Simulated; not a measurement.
# AlN (F-43m): Be_Al, q = 0

How does the lattice of AlN (F-43m) respond to Be_Al at charge 0, and which states lie at the filling edge? The model is a cell of 54 host atoms with 1 Al taken out and 1 Be put in.

Calculated with an electronic-structure code; plane-wave PAW DFT, r2SCAN; relaxation and single points of a defect supercell.

### 1. Starting point

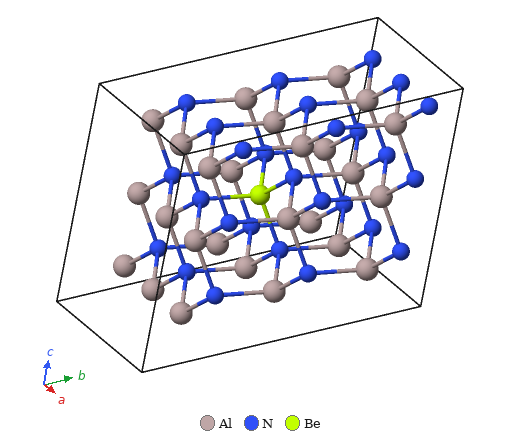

The starting structure, seen slightly off an axis (aluminium light grey, nitrogen blue, beryllium green).

The cell holds 54 atoms: 26 Al, 27 N and 1 Be. Cell: a = 9.269 Å, b = 9.269 Å, c = 9.269 Å, α = 60.0°, β = 60.0°, γ = 60.0°. It derives from AlN (space group F-43m). Nearest the centre at fractional (0.333, 0.667, 0.667): Be35 at 0.00 Å, N34 at 1.89 Å, N30 at 1.89 Å, N18 at 1.89 Å, N36 at 1.89 Å, Al23 at 3.09 Å, Al31 at 3.09 Å, Al5 at 3.09 Å.

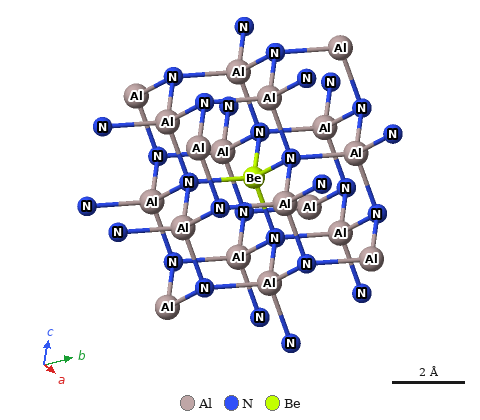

The atoms within 5 Å of the centre.

Structure file:

```xyz
54
Lattice="0.0000 6.5542 6.5542 6.5542 0.0000 6.5542 6.5542 6.5542 0.0000" Properties=species:S:1:pos:R:3 pbc="T T T"
Al    0.0000    0.0000    0.0000
N     1.0924    1.0924    1.0924
Al    2.1847    2.1847    0.0000
N     3.2771    3.2771    1.0924
Al    4.3695    4.3695    0.0000
N     5.4618    5.4618    1.0924
Al    2.1847    0.0000    2.1847
N     3.2771    1.0924    3.2771
Al    4.3695    2.1847    2.1847
N     5.4618    3.2771    3.2771
Al    6.5542    4.3695    2.1847
N     7.6466    5.4618    3.2771
Al    4.3695    0.0000    4.3695
N     5.4618    1.0924    5.4618
Al    6.5542    2.1847    4.3695
N     7.6466    3.2771    5.4618
Al    8.7389    4.3695    4.3695
N     9.8313    5.4618    5.4618
Al    0.0000    2.1847    2.1847
N     1.0924    3.2771    3.2771
Al    2.1847    4.3695    2.1847
N     3.2771    5.4618    3.2771
Al    4.3695    6.5542    2.1847
N     5.4618    7.6466    3.2771
Al    2.1847    2.1847    4.3695
N     3.2771    3.2771    5.4618
Al    4.3695    4.3695    4.3695
N     5.4618    5.4618    5.4618
Al    6.5542    6.5542    4.3695
N     7.6466    7.6466    5.4618
Al    4.3695    2.1847    6.5542
N     5.4618    3.2771    7.6466
Al    6.5542    4.3695    6.5542
N     7.6466    5.4618    7.6466
Be    8.7389    6.5542    6.5542
N     9.8313    7.6466    7.6466
Al    0.0000    4.3695    4.3695
N     1.0924    5.4618    5.4618
Al    2.1847    6.5542    4.3695
N     3.2771    7.6466    5.4618
Al    4.3695    8.7389    4.3695
N     5.4618    9.8313    5.4618
Al    2.1847    4.3695    6.5542
N     3.2771    5.4618    7.6466
Al    4.3695    6.5542    6.5542
N     5.4618    7.6466    7.6466
Al    6.5542    8.7389    6.5542
N     7.6466    9.8313    7.6466
Al    4.3695    4.3695    8.7389
N     5.4618    5.4618    9.8313
Al    6.5542    6.5542    8.7389
N     7.6466    7.6466    9.8313
Al    8.7389    8.7389    8.7389
N     9.8313    9.8313    9.8313
```

Known beforehand: the electronic dielectric constant, 4.64, and the static one, 8.51, computed on the host (DFPT, PBEsol, on the r2SCAN cell), and a cell off the functional's own equilibrium shifts the ionic part.

The cell's shortest repeat is 9.3 Å.

The total moment is held at 1 μB.

### 2. Relaxing the atoms, r2SCAN

Each atom starts 0.05 Å or so off its site in a random direction: a symmetric start keeps its symmetry, and would miss off-centre moves and Jahn–Teller distortions. Forces are taken at one point at (¼, ¼, ¼). The electron count is odd, so at least one spin is unpaired; this run locks the moment at 1 μB.

Contents of q0_M1.relax/input.yaml:

```yaml
crystal:
  lattice:
    - [0.0, 2.18472995, 2.18472995]
    - [2.18472995, 0.0, 2.18472995]
    - [2.18472995, 2.18472995, 0.0]
  atoms:
    - { symbol: Al, position: [0.0, 0.0, 0.0] }
    - { symbol: "N", position: [0.25, 0.25, 0.25] }
  supercell: [3, 3, 3]
  defects: [{ substitution: { at: 34, symbol: Be } }]
basis:
  ecutwfc: 500
  xc_grid: 2
hamiltonian:
  xc: r2scan
  pseudopotentials: { kind: paw, paw: { folder: soft_1 } }
kpoints:
  mp_grid: { grid: [1, 1, 1], shift: [0.25, 0.25, 0.25] }
magnetization:
  spin_polarized: true
  initial_magnetization: 1
  spin_locking: { lock_magnetization: hard }
scf:
  occupations: { method: fixed }
  max_iter: 80
output:
  forces: true
  charged_corrections: { epsilon: 4.64, static_epsilon: 8.51 }
relax:
  f_tol: 0.02
  max_steps: 80
  random_displacement: { amplitude: 0.05, seed: 4180 }
checkpoint:
  write: "../q0_M1.relax.run"
  compress: false
  write_wavefunctions: true
  write_every: 100000
```

On the command line:

```console
$ dft run input.yaml --threads 4 --pin off --max-ram 7536MiB --backend cpu --events-out ev --progress --plain --runs-dir out
```

Numbers of over 12 decimals in the logs are rounded to 6 here.

Log:

```text
[... repeated set-up lines and file paths are left out, and long positions are rounded to six places ...]
Warning: This run holds its total moment fixed (magnetization.spin_locking.lock_magnetization: hard) and mixes its density by anderson or broyden (scf.mixing.algorithm, typed or taken by auto). [...]
Engine: dft, aarch64-unknown-linux-gnu
Pseudopotentials: kind: paw
Pseudopotential: Al, paw, valence charge 3, recommended cutoff 500 eV (meta_gga), soft_1/Al.paw
Pseudopotential: N, paw, valence charge 5, recommended cutoff 500 eV (meta_gga), soft_1/N.paw
Pseudopotential: Be, paw, valence charge 2, recommended cutoff 500 eV (meta_gga), soft_1/Be.paw
Functional definition: r2SCAN
  parameter k0 = 0.174
  parameter k1 = 0.065
  parameter a1 = 4.9479
  exchange = r2scan_x(k0 = k0, k1 = k1, a1 = a1)
  correlation = r2scan_c
Crystal: 54 atoms, lattice volume = 563.102 Å³
Basis set: ecut = 500 eV, 14331 PW (Γ), exchange–correlation on 144×144×144 points (8 copies of the dense FFT grid, shifted against one another)
Bands: 162, of which v1, the nominal top of the filled ones, is band 108 counted from 1 (107 counted from 0)
Symmetry: 1 space group operations
k-points: 1
Non-local potential: Al, projectors of the file, l = 0: 2, l = 1: 2, l = 2: 1
Non-local potential: N, projectors of the file, l = 0: 2, l = 1: 2, l = 2: 1
Non-local potential: Be, projectors of the file, l = 0: 2, l = 1: 2, l = 2: 1
PAW form: soft (Blöchl's): semilocal exchange-correlation on the pseudo side does not see the compensation charge
PAW frozen core: Al, regenerated for the run's functional (the file was generated under x = pbe(κ = 0.804, μ = 0.219515), c = pbe(β = 0.066725))
PAW frozen core: N, regenerated for the run's functional (the file was generated under x = pbe(κ = 0.804, μ = 0.219515), c = pbe(β = 0.066725))
PAW frozen core: Be, regenerated for the run's functional (the file was generated under x = pbe(κ = 0.804, μ = 0.219515), c = pbe(β = 0.066725))
PAW one-centre angular grid: Al, 302 points (default); XC on 160 Gauss nodes
PAW one-centre angular grid: N, 302 points (default); XC on 160 Gauss nodes
PAW one-centre angular grid: Be, 302 points (default); XC on 224 Gauss nodes
Initial density: superposition of atomic densities (chi_scale 0.1, normalization cell, long waves kept (reshape's long-wave potential 0.05 eV rms))
Starting moments: Σ|m| = 1 μB on 54 of 54 sites
Initial wavefunctions: pseudopotential atomic-orbital guess
Functional: x = r2scan, c = r2scan; τ floored in thin density (d = 2e-4 eV/Å³)
SCF iter   1: F=—  HF=-24640.490002 eV  |F-HF|=—  |Δ(HF+E_count)|=         —  Δρ=6.76e-2 (↑6.76e-2 ↓6.69e-2)  dr2=1.25e2  dr2_τ=3.63e0  dr2_m=1.68e-1  M=1.000 μB ∫|m|=1.010 μB  β_m=1.20  ethr=3.10e-3  ⟨swp⟩=5.0  Hψ=1052  notcnv=0  defer=100
preconditioner: auto → Resta (q_TF=auto, 2.324 Å⁻¹)  ε∞=3.3  [insulator: Δε(μ)=0.141 eV  Ē_g=15.176 eV  n_scr=112 (ndim 8)  ℏωp=22.9 eV  f_vac=0.000  ε∞_Penn≈3.3]
spin=Collinear: Resta preconditioning applied to the charge; magnetization (m = ρ↑ − ρ↓) channel mixes plain (no charge-response kernel on spin).
SCF iter   2: F=—  HF=-24616.004334 eV  |F-HF|=—  |Δ(HF+E_count)|=    2.45e1  Δρ=3.50e-2 (↑3.50e-2 ↓3.48e-2)  dr2=3.40e1  dr2_τ=2.78e-1  dr2_m=1.21e-3  M=1.000 μB ∫|m|=1.152 μB  β_m=1.20  ethr=3.10e-3  ⟨swp⟩=3.0  Hψ=570  notcnv=0  defer=103  κ⁻¹=1.0e0(r=1)
SCF iter   3: F=—  HF=-24612.388577 eV  |F-HF|=—  |Δ(HF+E_count)|=    3.62e0  Δρ=1.79e-2 (↑1.77e-2 ↓1.79e-2)  dr2=4.41e0  dr2_τ=4.92e-2  dr2_m=2.11e-2  M=1.000 μB ∫|m|=1.206 μB  β_m=1.20  ethr=3.10e-3  ⟨swp⟩=2.5  Hψ=448  notcnv=0  defer=101  κ⁻¹=6.3e-2(r=2)
SCF iter   4: F=—  HF=-24612.901141 eV  |F-HF|=—  |Δ(HF+E_count)|=   5.13e-1  Δρ=1.20e-2 (↑1.20e-2 ↓1.20e-2)  dr2=1.71e0  dr2_τ=2.38e-2  dr2_m=6.82e-4  M=1.000 μB ∫|m|=1.187 μB  β_m=1.20  ethr=2.05e-3  ⟨swp⟩=1.5  Hψ=341  notcnv=0  defer=104  κ⁻¹=6.8e-3(r=3)
SCF iter   5: F=—  HF=-24613.099843 eV  |F-HF|=—  |Δ(HF+E_count)|=   1.99e-1  Δρ=6.09e-3 (↑2.21e-3 ↓6.09e-3)  dr2=3.82e-1  dr2_τ=7.45e-3  dr2_m=4.42e-2  M=1.000 μB ∫|m|=1.201 μB  β_m=1.20  ethr=7.97e-4  ⟨swp⟩=2.0  Hψ=323  notcnv=0  defer=101  κ⁻¹=1.3e-3(r=4)
SCF iter   6: F=—  HF=-24613.099700 eV  |F-HF|=—  |Δ(HF+E_count)|=   1.44e-4  Δρ=4.41e-3 (↑1.85e-3 ↓4.41e-3)  dr2=2.41e-1  dr2_τ=3.18e-3  dr2_m=1.81e-2  M=1.000 μB ∫|m|=1.187 μB  β_m=1.20  ethr=1.78e-4  ⟨swp⟩=1.5  Hψ=225  notcnv=0  defer=102  κ⁻¹=2.4e-4(r=5)
SCF iter   7: F=—  HF=-24613.091194 eV  |F-HF|=—  |Δ(HF+E_count)|=   8.51e-3  Δρ=8.03e-4 (↑7.62e-4 ↓8.03e-4)  dr2=6.78e-3  dr2_τ=1.88e-4  dr2_m=1.74e-4  M=1.000 μB ∫|m|=1.175 μB  β_m=1.20  ethr=1.12e-4  ⟨swp⟩=2.0  Hψ=339  notcnv=0  defer=105  κ⁻¹=1.4e-5(r=6)
SCF iter   8: F=—  HF=-24613.091735 eV  |F-HF|=—  |Δ(HF+E_count)|=   5.42e-4  Δρ=5.22e-4 (↑4.73e-4 ↓5.22e-4)  dr2=2.94e-3  dr2_τ=5.33e-5  dr2_m=9.82e-5  M=1.000 μB ∫|m|=1.178 μB  β_m=1.20  ethr=3.15e-6  ⟨swp⟩=2.0  Hψ=453  notcnv=0  defer=105  κ⁻¹=1.4e-5(r=7)
SCF iter   9: F=—  HF=-24613.092475 eV  |F-HF|=—  |Δ(HF+E_count)|=   7.40e-4  Δρ=2.61e-4 (↑1.83e-4 ↓2.61e-4)  dr2=8.13e-4  dr2_τ=1.20e-5  dr2_m=4.54e-5  M=1.000 μB ∫|m|=1.179 μB  β_m=1.20  ethr=1.37e-6  ⟨swp⟩=2.5  Hψ=416  notcnv=0  defer=105  κ⁻¹=3.9e-6(r=8)
SCF iter  10: F=—  HF=-24613.092554 eV  |F-HF|=—  |Δ(HF+E_count)|=   7.89e-5  Δρ=1.29e-4 (↑1.17e-4 ↓1.29e-4)  dr2=2.57e-4  dr2_τ=2.99e-6  dr2_m=5.67e-6  M=1.000 μB ∫|m|=1.178 μB  β_m=1.20  ethr=3.78e-7  ⟨swp⟩=2.0  Hψ=307  notcnv=0  defer=105  κ⁻¹=7.9e-6(r=8)
SCF iter  11: F=—  HF=-24613.092644 eV  |F-HF|=—  |Δ(HF+E_count)|=   8.98e-5  Δρ=5.60e-5 (↑3.52e-5 ↓5.60e-5)  dr2=3.69e-5  dr2_τ=7.47e-7  dr2_m=2.69e-6  M=1.000 μB ∫|m|=1.177 μB  β_m=1.20  ethr=1.19e-7  ⟨swp⟩=2.5  Hψ=423  notcnv=0  defer=105  κ⁻¹=5.5e-6(r=8)
SCF iter  12: F=—  HF=-24613.092641 eV  |F-HF|=—  |Δ(HF+E_count)|=   2.71e-6  Δρ=2.89e-5 (↑2.85e-5 ↓2.89e-5)  dr2=1.02e-5  dr2_τ=2.23e-7  dr2_m=6.36e-8  M=1.000 μB ∫|m|=1.177 μB  β_m=1.20  ethr=4.65e-9  ⟨swp⟩=3.0  Hψ=737  notcnv=0  κ⁻¹=1.8e-6(r=8)
SCF iter  13: F=—  HF=-24613.092636 eV  |F-HF|=—  |Δ(HF+E_count)|=   4.45e-6  Δρ=1.56e-5 (↑1.42e-5 ↓1.56e-5)  dr2=2.27e-6  dr2_τ=6.62e-8  dr2_m=7.42e-8  M=1.000 μB ∫|m|=1.177 μB  β_m=1.20  ethr=4.65e-9  ⟨swp⟩=3.0  Hψ=709  notcnv=0  κ⁻¹=3.3e-6(r=8)
SCF iter  14: F=-24613.092636 eV  HF=-24613.092636 eV  |F-HF|=9.11e-8  |Δ(HF+E_count)|=   2.95e-7  Δρ=6.40e-6 (↑6.40e-6 ↓6.08e-6)  dr2=3.95e-7  dr2_τ=1.07e-8  dr2_m=7.24e-9  M=1.000 μB ∫|m|=1.177 μB  ethr=1.05e-9  ⟨swp⟩=2.5  Hψ=625  notcnv=0
SCF 1 converged in 14 iterations: F = -24613.092636 eV  dr2 = 3.95e-7
[...]
relax step   4: F+E_penalty+E_count = -24615.00944814 eV  Δ(F+E_penalty+E_count) = -2.114e-1 eV  max|allowed force component| = 5.089e-1 eV/Å  Δτ_max = 0.1750 Å  (8 SCF iters, dr2 threshold 4.02e-5 eV, accepted)
relax step   5: F+E_penalty+E_count = -24615.06169912 eV  Δ(F+E_penalty+E_count) = -5.225e-2 eV  max|allowed force component| = 3.963e-1 eV/Å  Δτ_max = 0.1932 Å  (7 SCF iters, dr2 threshold 4.82e-5 eV, accepted)
relax step   6: F+E_penalty+E_count = -24615.07245970 eV  Δ(F+E_penalty+E_count) = -1.076e-2 eV  max|allowed force component| = 2.840e-1 eV/Å  Δτ_max = 0.1203 Å  (7 SCF iters, dr2 threshold 9.53e-5 eV, accepted)
relax step   7: F+E_penalty+E_count = -24615.09591888 eV  Δ(F+E_penalty+E_count) = -2.346e-2 eV  max|allowed force component| = 2.842e-2 eV/Å  Δτ_max = 0.0410 Å  (6 SCF iters, dr2 threshold 4.14e-5 eV, accepted)
relax step   8: F+E_penalty+E_count = -24615.09592154 eV  Δ(F+E_penalty+E_count) = -2.657e-6 eV  max|allowed force component| = 2.804e-2 eV/Å  Δτ_max = 0.0000 Å  (5 SCF iters, accepted)
relax step   9: F+E_penalty+E_count = -24615.09600031 eV  Δ(F+E_penalty+E_count) = -7.878e-5 eV  max|allowed force component| = 2.753e-2 eV/Å  Δτ_max = 0.0093 Å  (8 SCF iters, accepted)
relax step  10: F+E_penalty+E_count = -24615.09603113 eV  Δ(F+E_penalty+E_count) = -3.082e-5 eV  max|allowed force component| = 1.491e-2 eV/Å  Δτ_max = 0.0040 Å  (6 SCF iters, dr2 threshold 7.31e-7 eV, accepted)
iter 1 solved again at ethr=1.00e-10 eV; its pass at ethr=3.10e-3 eV (dr2=2.15e-7 eV) is discarded
SCF iter   1: F=—  HF=-24615.096031 eV  |F-HF|=—  |Δ(HF+E_count)|=         —  Δρ=3.89e-6 (↑3.65e-6 ↓3.89e-6)  dr2=2.15e-7  dr2_τ=1.56e-9  dr2_m=8.87e-10  M=1.000 μB ∫|m|=1.169 μB  β_m=1.20  ethr=1.00e-10  ⟨swp⟩=1.0  Hψ=764  notcnv=0  defer=100
SCF iter   2: F=—  HF=-24615.096031 eV  |F-HF|=—  |Δ(HF+E_count)|=   1.09e-8  Δρ=2.73e-6 (↑2.72e-6 ↓2.73e-6)  dr2=1.14e-7  dr2_τ=8.29e-10  dr2_m=5.52e-11  M=1.000 μB ∫|m|=1.169 μB  β_m=1.20  ethr=1.00e-10  ⟨swp⟩=1.0  Hψ=224  notcnv=0  defer=100  κ⁻¹=1.0e0(r=1)
SCF iter   3: F=-24615.096031 eV  HF=-24615.096031 eV  |F-HF|=2.47e-9  |Δ(HF+E_count)|=   2.66e-8  Δρ=7.45e-7 (↑7.04e-7 ↓7.45e-7)  dr2=1.03e-8  dr2_τ=1.39e-10  dr2_m=1.47e-10  M=1.000 μB ∫|m|=1.169 μB  ethr=4.65e-11  ⟨swp⟩=3.0  Hψ=735  notcnv=0
SCF 11 converged in 3 iterations: F = -24615.096031 eV  dr2 = 1.03e-8
relax step  11: F+E_penalty+E_count = -24615.09603117 eV  Δ(F+E_penalty+E_count) = -3.864e-8 eV  max|allowed force component| = 1.491e-2 eV/Å  Δτ_max = 0.0000 Å  (3 SCF iters, accepted)
NSCF: frozen V_eff on 1 k-points
the band table was solved once a step of the walk had ended and its energy, with any forces and stress, was formed, with the checks that follow a solve (1895 applications of the Hamiltonian). They found nothing against the state; [...]
iter 1 solved again at ethr=4.79e-12 eV; its pass at ethr=3.10e-3 eV (dr2=1.03e-8 eV) is discarded
SCF iter   1: F=—  HF=-24615.096031 eV  |F-HF|=—  |Δ(HF+E_count)|=         —  Δρ=7.44e-7 (↑7.03e-7 ↓7.44e-7)  dr2=1.03e-8  dr2_τ=1.39e-10  dr2_m=1.47e-10  M=1.000 μB ∫|m|=1.169 μB  β_m=1.20  ethr=4.79e-12  ⟨swp⟩=1.0  Hψ=906  notcnv=0
SCF iter   2: F=-24615.096031 eV  HF=-24615.096031 eV  |F-HF|=1.99e-9  |Δ(HF+E_count)|=   1.94e-9  Δρ=5.23e-7 (↑5.16e-7 ↓5.23e-7)  dr2=5.55e-9  dr2_τ=3.87e-11  dr2_m=6.68e-12  M=1.000 μB ∫|m|=1.169 μB  ethr=4.77e-12  ⟨swp⟩=2.0  Hψ=547  notcnv=0
SCF 12 converged in 2 iterations: F = -24615.096031 eV  dr2 = 5.55e-9
NSCF: frozen V_eff on 1 k-points
the band table was solved once a step of the walk had ended and its energy, with any forces and stress, was formed, with the checks that follow a solve (1284 applications of the Hamiltonian). They found nothing against the state; [...]
SCF converged after 2 iterations
Stability not checked: this state was not tested for a lower state beside it, because the mixer in use, unlike msr1, does not test its closes by its own steps (another_mixer; see scf.mixing.algorithm and scf.lower_state_search)
Magnetization: 1.0000 μB (108.0000 up, 107.0000 down)
Absolute magnetization: 1.1719 μB (∫|ρ↑−ρ↓|, with the PAW one-centre terms)
Spin contamination: 0.0067 ħ² per cell (⟨S²⟩ above its minimum at these occupations)
Per-site moments (μB) at R_I (Å): [(2.4696782241360508e-5, 0.779042), (0.000463787, 0.779566), (2.0930373028362768e-5, 0.779201), [... 51 left out ...]
Free energy (F): -24615.096031 eV
Harris-Foulkes:  -24615.096031 eV  (|F-HF|=1.99e-9)
Internal energy: -24615.096031 eV  (E = F + TS)
E sigma→0 (E₀):  -24615.096031 eV
Fermi energy:    6.596644 (↑ 6.569975, ↓ 6.596644) eV
--- Per-component energies (eV) ---
  E_band       = 284.640947
  E_kinetic    = 4252.106204
  E_local      = -5711.997264  (includes V_loc(G=0)·N_el)
  E_nonlocal   = 1170.529341
  E_hartree    = 2116.648547
  E_xc         = -2579.333668
  E_vxc        = -3166.191139  (∫ρ·V_xc dr)
  E_paw        = -15919.694413  (= ΣΔE_a)
  E_vpaw       = -662.100064  (= ΣTr[D̂ρ^β])
  E_aug_tail   = -0.000179  (compensation charges beyond the density's cutoff)
  E_vtau       = 168.996990  (kinetic-family band-sum trace: ∫τ·v_τ [+ j·A + Jᵃ·Aᵃ] dr)
  E_ewald      = -7940.981512
  E_core_change = -2.373087  (= ΣΔE_core)
  E_smearing   = -0.000000  (= −TS)
  E_closure    = -0.000000  (closes the sum)
  Σ components = -24615.096031   (vs F -24615.096031, Δ=0.00e0)
--- Forces (eV/Å), atoms counted from 1 ---
  atom   1  Al    -0.00361152    -0.00096560     0.00032956
  atom   2  N      0.00413433    -0.00110054     0.00194440
  [... 2 atoms left out ...]
  atom   5  Al     0.00505930    -0.01204368     0.01390907
  [... 7 atoms left out ...]
  atom  13  Al     0.01489506     0.01136307    -0.01248658
  [... 4 atoms left out ...]
  atom  18  N     -0.00455698     0.00504979     0.00373345
  [... 4 atoms left out ...]
  atom  23  Al    -0.00846605     0.00238286    -0.00594159
  [... 6 atoms left out ...]
  atom  30  N      0.00583053    -0.00008730    -0.00785115
  atom  31  Al     0.00065632     0.00256022     0.00024015
  [... 2 atoms left out ...]
  atom  34  N     -0.00362690    -0.00041159     0.00434621
  atom  35  Be    -0.00287920     0.00166772     0.00568248
  atom  36  N      0.00784852    -0.00476649     0.00380495
  [... 16 atoms left out ...]
  atom  53  Al    -0.00628451    -0.00759762    -0.00524473
  [... 1 atom left out ...]
  max |Σ_I F_I| component: 6.78e-3 eV/Å
--- Band table (eV) ---
  k-point 0 ↑: bands = ["-9.0770", "-8.3773", "-8.0705", "-7.9089", [... 154 left out ...] "17.7903", "17.9154", "18.4109", "18.5630"]
  k-point 0 ↓: bands = ["-9.0134", "-8.2808", "-7.8910", "-7.8848", [... 154 left out ...] "17.7977", "17.9793", "18.4436", "18.5706"]
--- Relaxed structure (11 steps of the walk, 11 accepted, 0 SCFs on fresh bases) ---
  F+E_penalty+E_count = -24615.09603117 eV   max|allowed force component| = 1.491e-2 eV/Å
  atoms:
    - { symbol: Al, position: [-0.000123, -0.000261, -0.000885] }
    - { symbol: N, position: [0.082582, 0.083636, 0.083026] }
    [... 2 atoms left out ...]
    - { symbol: Al, position: [-0.002686, 0.007385, 0.663336] }
    [... 7 atoms left out ...]
    - { symbol: Al, position: [-0.002644, 0.663955, 0.006699] }
    [... 4 atoms left out ...]
    - { symbol: N, position: [0.048441, 0.761471, 0.760797] }
    [... 4 atoms left out ...]
    - { symbol: Al, position: [0.333946, -0.003952, 0.665168] }
    [... 6 atoms left out ...]
    - { symbol: N, position: [0.415058, 0.426460, 0.745657] }
    - { symbol: Al, position: [0.333957, 0.665799, -0.004640] }
    [... 2 atoms left out ...]
    - { symbol: N, position: [0.414939, 0.746355, 0.425846] }
    - { symbol: Be, position: [0.381473, 0.650547, 0.649899] }
    - { symbol: N, position: [0.415091, 0.745702, 0.745121] }
    [... 16 atoms left out ...]
    - { symbol: Al, position: [0.664420, 0.666181, 0.665575] }
    [... 1 atom left out ...]
```

Wall time 3.1 min (4 threads of Arm Neoverse V1, shared host); peak memory 1.8 GiB.

[end of part 1 of 2]

[Logs are printed without paths, hosts, clocks, repeated set-up lines and the standing remarks that a program may print on its own settings, such as how far it seeks lower states.]

[Hosts, paths, dates, database ids (printed as entryN), source tags and the programs' standing remarks are cut or masked in the printed files.]

[A defect's name tells the site on which it was built; relaxed atoms can leave that site.]

[For some hosts the program warned that the k-mesh of the response run may be too coarse for force constants and the static dielectric constant; such warnings are not shown here.]
